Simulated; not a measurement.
**Second-order optical response of ZnS (Wurtzite-2H)**

Aim: the second-order susceptibility of ZnS (Wurtzite-2H), which has no centre of inversion. The cell comes from an older database entry, whose edges can differ from later determinations, mostly by under a per cent.

Program: an electronic-structure code. Level of theory: DFT, PBE, plane-wave PAW, default files, scalar-relativistic, independent-particle optical response without local fields. Results are calculated unless marked as measured.

The database entry behind the starting cell differs from later determinations by our own check (about 0.4 % short), so it need not match the best structure at ambient conditions.

## Step 1: Set-up

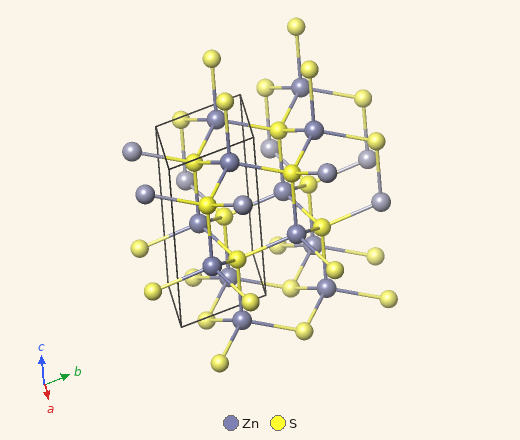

The starting structure, seen slightly off an axis (zinc blue, sulfur yellow). 2×2×1 cells are drawn. Some periodic images of atoms are drawn too.

## Step 2: Ground state and bands

The self-consistent density comes first; it also tells whether there is a gap, which decides the occupations and the need for a Drude term.

This step: DFT, PBE, plane-wave PAW, default files, scalar-relativistic, ground state.

Input file input.yaml:

```yaml
crystal:
  lattice:
    - [3.811, 0.0, 0.0]
    - [-1.9055, 3.3004228138, 0.0]
    - [0.0, 0.0, 6.234]
  atoms:
    - { symbol: Zn, position: [0.6666666667, 0.3333333333, 0.5] }
    - { symbol: Zn, position: [0.3333333333, 0.6666666667, 0.0] }
    - { symbol: S, position: [0.6666666667, 0.3333333333, 0.885] }
    - { symbol: S, position: [0.3333333333, 0.6666666667, 0.385] }
kpoints:
  mp_grid: { grid: [7, 7, 4] }
  band_path:
    path:
      - [[0.0, 0.0, 0.0], [0.5, 0.0, 0.0], [0.33333333, 0.33333333, 0.0], [0.0, 0.0, 0.0], [0.0, 0.0, 0.5], [0.5, 0.0, 0.5], [0.33333333, 0.33333333, 0.5], [0.0, 0.0, 0.5]]
      - [[0.5, 0.0, 0.5], [0.5, 0.0, 0.0]]
      - [[0.33333333, 0.33333333, 0.0], [0.33333333, 0.33333333, 0.5]]
    npoints: 6
scf:
  occupations: { method: fermi_dirac, width: 0.05 }
  n_extra_bands: 8
hamiltonian:
  xc: pbe
  pseudopotentials: { kind: paw }
output:
  forces: true
  stress: true
  populations: true
  write_bands: true
  write_density: true
  write_potential: true
  elf: true
  volumetric_format: npy
```

The run is started by

```bash
dft run input.yaml --threads 4 --pin off --max-ram 8192MiB --backend cpu --events-out ev --progress --plain --runs-dir out
```

Numbers of over 12 decimals in the logs are rounded to 6 here.

The log of the run:

```text
[...]
Crystal: 4 atoms, lattice volume = 78.411 Å³
Basis set: ecut = 420 eV, 1521 PW (Γ), exchange–correlation on 54×54×90 points (8 copies of the dense FFT grid, shifted against one another)
Bands: 26, of which v1, the nominal top of the filled ones, is band 18 counted from 1 (17 counted from 0)
[...]
Space group: P63mc (ITA 186), of the structure as read, at distance tolerance 4.3e-5 Å
k-points: 24 of 196 (time reversal used)
[...]
preconditioner: auto → Resta (q_TF=auto, 2.396 Å⁻¹)  ε∞=5.2  [insulator: Δε(μ)=2.243 eV  Ē_g=12.232 eV  σ=0.050 eV  W_gap=1.00  n_scr=22 (ndim 8)  ℏωp=25.2 eV  f_vac=0.040  D(μ)=0.00/eV (n_scr^D=0)  ε∞_Penn≈5.2]
[...]
SCF 1 converged in 6 iterations: F = -8445.419711 eV  dr2 = 8.38e-8
[...]
SCF converged after 6 iterations
Free energy (F): -8445.419711 eV
[...]
Fermi energy:    7.018779 eV
[...]
```

Wall time 0.86 s (4 threads of AMD EPYC 9R45, shared host); peak memory 0.42 GiB.

This step gave:

| Item | Value |
| --- | --- |
| free energy | -8445.4197 eV |
| Fermi energy | 7.019 eV |
| gap by band count | 2.248 eV |
| electrons | 36 |
| symmetry operations | 12 |
| pressure | 2.334 GPa |
| gap on the k-mesh | 2.248 eV |
| volume | 78.41 Å³ |
| gap on the path | 2.248 eV |
| least direct gap on the path | 2.248 eV |

There is a gap, 2.25 eV on the path. The cell is left with a pressure of 2.3 GPa and forces up to 0.32 eV/Å, as it stands unrelaxed at this level.

## Step 3: Spectrum

With the density converged, the vertical transitions are summed over the zone.

This step: DFT, PBE, plane-wave PAW, default files, scalar-relativistic, independent-particle optical response without local fields.

input.yaml, the sections that differ from step 2:

```yaml
kpoints:
  mp_grid: { grid: [7, 7, 4] }
scf:
  occupations: { method: fixed }
output:
  optics:
    e_range: [0, 22]
    de: 0.05
    sigma: 0.2
    nscf_kmesh: { grid: [12, 12, 5] }
    bands: { spectra_wanted_up_to: 22 }
# crystal, hamiltonian: as in step 2
```

The log of the run:

```text
[...]
Crystal: 4 atoms, lattice volume = 78.411 Å³
Basis set: ecut = 420 eV, 1521 PW (Γ)
Bands: 22, of which v1, the nominal top of the filled ones, is band 18 counted from 1 (17 counted from 0)
Symmetry: 12 space group operations
[...]
k-points: 24 of 196 (time reversal used)
[...]
SCF iter   1: F=—  HF=-8445.419443 eV  |F-HF|=—  |Δ(HF+E_count)|=         —  Δρ=4.95e-4  dr2=1.60e-4  ethr=1.77e-3  ⟨swp⟩=5.1  Hψ=2267  notcnv=0  defer=48
[...]
SCF iter   9: F=-8445.419758 eV  HF=-8445.419758 eV  |F-HF|=1.09e-11  |Δ(HF+E_count)|=  1.36e-10  Δρ=1.11e-7  dr2=6.93e-12  ethr=1.00e-12  ⟨swp⟩=2.3  Hψ=2152  notcnv=0
SCF 1 converged in 9 iterations: F = -8445.419758 eV  dr2 = 6.93e-12
[...]
NSCF: frozen V_eff on 57 k-points
[...]
output.optics: what the bands over the 61 summed would add to eps1, eps2 and the energy-loss function is held between a lower and an upper bound (8 Lanczos steps). eps1, eps2 and their loss function (loss_summed_bands) are given on every row as the summed bands alone make them. Along an axis, on a row where the two bounds hold the loss function to about 1 % of the greater of itself and 0.5 % of |1/eps|, its cell (loss_completed) is given, with the completed eps1 and eps2 that it is formed of (a cell that is left empty reads nan in the table and null in the record). The two bounds hold it so along every axis on all 441 rows up to 22.000 eV. [rest of the remark cut]
SCF converged after 9 iterations
Free energy (F): -8445.419758 eV
[...]
Internal energy: -8445.419758 eV  (E = F + TS)
E sigma→0 (E₀):  -8445.419758 eV
Fermi energy:    5.866352 eV
[...]
--- Band table (eV; the first three rows and the last of 24) ---
  k-point 0: bands = [... 14 lower, 5.0091, 5.8555, 5.8555, 5.8664, 8.1138, 8.8582, 12.1425, 12.1425]
  k-point 1: bands = [... 14 lower, 5.1245, 5.1245, 5.7220, 5.7220, 8.9907, 9.0230, 12.1082, 12.2298]
  k-point 2: bands = [... 14 lower, 5.4142, 5.4142, 5.4142, 5.4142, 9.3741, 9.3741, 12.5692, 12.5692]
  k-point 23: bands = [... 14 lower, 2.9511, 2.9511, 4.5752, 4.5752, 10.3724, 10.3724, 12.3300, 12.3300]
```

The job ended after 16 s (4 threads; peak memory 1 GiB).

Numbers from this step:

| Item | Value |
| --- | --- |
| electronic dielectric constant ε∞, mean over x, y and z (by symmetry where fewer were run) | 6.249 |
| absorption onset, first axis (α over 10⁴ cm⁻¹, or the direct gap if that lies higher) | 2.278 eV |
| main peak of Im epsilon, first axis | 6.927 eV |
| centre of weight of the strongest loss peak in the window | 18.06 eV |
| photocurrent from vertical transitions in a film 500 nm thick on a perfect mirror (two passes), AM1.5G, no front reflection, all carriers collected | 8.907 mA/cm² |
| least direct gap on the mesh | 2.247 eV |
| bands summed | 61 |
| spectra valid up to | 32.27 eV |
| program's estimate of the k-sum error in Im epsilon | 0.09 % |
| electrons in the f-sum | 18.01 |

The Im ε has structure finer than the step of the table below, so its rows give means over 1 eV, whole bins alone (the curve runs from 0 to 22 eV). Peaks (eV: height): E ∥ x or y 5.8: 11.4, 7.0: 11.8; E ∥ z 5.3: 11.7, 6.8: 12.4.

Table of Im ε by photon energy; means over each step:

| photon energy (eV) | E ∥ x or y | E ∥ z |
| --- | --- | --- |
| 1 | 0 | 0 |
| 2 | 0.119 | 0.146 |
| 3 | 0.965 | 1.17 |
| 4 | 2.92 | 2.41 |
| 5 | 8.14 | 10.4 |
| 6 | 9.97 | 8.38 |
| 7 | 10.2 | 10.0 |
| 8 | 6.45 | 6.03 |
| 9 | 4.16 | 3.94 |
| 10 | 3.22 | 3.23 |
| 11 | 2.03 | 2.08 |
| 12 | 1.41 | 1.42 |
| 13 | 1.05 | 1.04 |
| 14 | 0.775 | 0.868 |
| 15 | 0.643 | 0.718 |
| 16 | 0.473 | 0.493 |
| 17 | 0.449 | 0.423 |
| 18 | 0.394 | 0.353 |
| 19 | 0.409 | 0.433 |
| 20 | 0.324 | 0.359 |
| 21 | 0.261 | 0.275 |

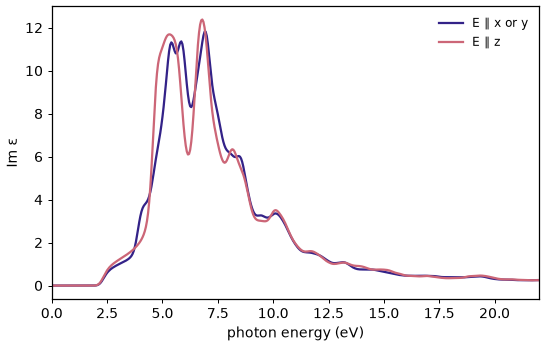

Im ε, plotted against photon energy.

## Step 4: Second-order susceptibility

Perturbation theory gives the static χ(2) as a third derivative of the energy, with local fields and without empty bands; it vanishes with a centre of inversion.

This step: DFT, PBE, plane-wave PAW, default files, scalar-relativistic, static second-order response by perturbation theory.

input.yaml, as its differences from that of step 3:

```diff
@@ -17,8 +17,3 @@
   pseudopotentials: { kind: paw }
-output:
-  optics:
-    e_range: [0, 22]
-    de: 0.05
-    sigma: 0.2
-    nscf_kmesh: { grid: [12, 12, 5] }
-    bands: { spectra_wanted_up_to: 22 }
+dielectric:
+  raman: true
```

The log of the run:

```text
[...]
Crystal: 4 atoms, lattice volume = 78.411 Å³
Basis set: ecut = 420 eV, 1521 PW (Γ), exchange–correlation on 54×54×96 points (8 copies of the dense FFT grid, shifted against one another)
Bands: 22, of which v1, the nominal top of the filled ones, is band 18 counted from 1 (17 counted from 0)
[...]
k-points: 60 of 196 (irreducible under 2 space group operations, time reversal used)
[...]
SCF 1 converged in 9 iterations: F = -8445.419711 eV  dr2 = 1.66e-11
[...]
DFPT response loops at Γ: preconditioner auto → Resta (q_TF=auto, 2.396 Å⁻¹)  ε∞=5.2 (no band partly filled); β = 1.00, the filter's whole step (`scf.mixing.beta` (0.50) is not read by the response loops at its default; to damp them type it under 1.00, their step now; it binds the ground state too); Broyden in place of MSR1
[...]
Bands: 19, of which v1, the nominal top of the filled ones, is band 18 counted from 1 (17 counted from 0)
k-points: 90
[...]
SCF 1 converged in 7 iterations: F = -8445.416386 eV  dr2 = 2.12e-11
[...]
SCF converged after 9 iterations
Free energy (F): -8445.419711 eV
[...]
Fermi energy:    5.866356 eV
[...]
ε∞ (high-frequency dielectric tensor):
[...]
solved inside a basis spanned on kpoints, on 10×10×6 k-points transformed towards the longest dipole: ε∞ is read to err by 1.9e-2, Z* by 1.7e-2 e (field_mesh: kpoints solves on kpoints); Z* is corrected for what the basis lacks
[...]
```

Wall time 71 s (4 threads); peak memory 1.7 GiB; 4.6 min of CPU time.

Read-outs, printed or worked out from the files:

| Property | Result |
| --- | --- |
| largest chi(2) component at low energy | 31.23 pm/V |

Static second-order susceptibility; symmetry ties some of these components together. Chi2, by row:

| component | χ(2) (pm/V) | d (pm/V) |
| --- | --- | --- |
| xxz | -11.5 | -5.75 |
| yyz | -11.5 | -5.75 |
| zzz | 31.23 | 15.62 |

## Step 5: Summary of results

- gap on the path: 2.25 eV
- least direct gap on the path: 2.25 eV
- electronic dielectric constant ε∞, mean over x, y and z (by symmetry where fewer were run) (independent particles): 6.25
- absorption onset, first axis (α over 10⁴ cm⁻¹, or the direct gap if that lies higher): 2.28 eV
- main peak of Im epsilon, first axis: 6.93 eV
- centre of weight of the strongest loss peak in the window, first axis: 18.1 eV
- photocurrent from vertical transitions in a film 500 nm thick on a perfect mirror (two passes), AM1.5G, no front reflection, all carriers collected: 8.91 mA/cm²
- largest chi(2) component at low energy (second-order susceptibility): 31.2 pm/V

In words: The largest component at low energy is 31.2 pm/V. In the base spectrum excitons and phonon-assisted transitions are missing, and so are local fields; PBE gaps are as a rule too small, which pulls the onset down and ε∞ up. In the base run ε includes the program's bounded estimate of what the bands above those summed add.

[Logs are printed without paths, hosts, clocks, repeated set-up lines and the standing remarks that a program may print on its own settings, such as how far it seeks lower states.]

[Hosts, paths, dates, database ids (printed as entryN), source tags and the programs' standing remarks are cut or masked in the printed files.]
